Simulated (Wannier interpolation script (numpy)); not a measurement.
# GaFe₃: anomalous Hall effect against filling

GaFe₃ (space group Fm3̄m, No. 225), a = 5.783 Å. The ferromagnetic state has a spin moment of 6.65 μB a primitive cell. Bands with spin–orbit coupling from PBE in Quantum ESPRESSO were turned into Wannier functions on 4 × 4 × 4 k-points and interpolated to 96 × 96 × 96 for the sum, with Fermi occupations at 300 K. Moments lie along a cube edge. The conductivity is counted along the magnetisation, which points against the majority spins.

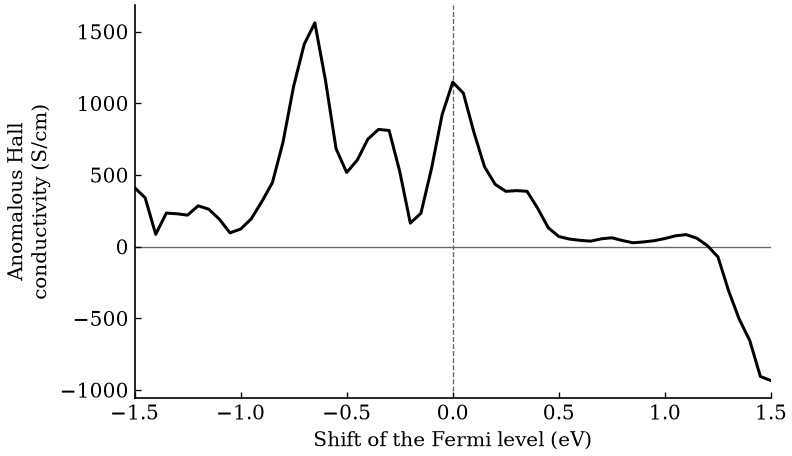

**What anomalous Hall conductivity does the plot give for the neutral crystal?** 1150 S/cm.

**Does the sign change within the plot, and where?** Yes, at about +1.20 eV.

**Would a small change of filling matter?** Yes: within ±0.1 eV the value runs from 546 to 1150 S/cm.

The unnamed code, with its own potentials, gives 1160 S/cm for the same cell. Small kinks in the curve can come from the finite mesh. The shift moves the filling alone; the bands stay those of the pure crystal. This is the intrinsic part alone; skew scattering and side jump are left out.

Unless a measurement is named, the values are calculated.

Measured cost of this study's runs, whether or not they are used above (PBE, spin-orbit, GaFe3, 4 atoms, cutoff 1047.6 eV), on shared hosts:

| program | run | k-mesh | hardware | wall time |
| --- | --- | --- | --- | --- |
| Quantum ESPRESSO's pw.x | SCF | 6×6×6 | 8 MPI ranks of Arm Neoverse V1 | 1.8 min |
| Quantum ESPRESSO's pw.x | states at fixed density | 4×4×4 | 8 MPI ranks of Arm Neoverse V1 | 3.8 min |
| Wannier interpolation script | sums over meshes up to 96×96×96 | 4×4×4 | 8 threads of Arm Neoverse V1 | 4.2 min |

Each time is that of one step. Some steps read the files of earlier runs, which need not all be listed here.
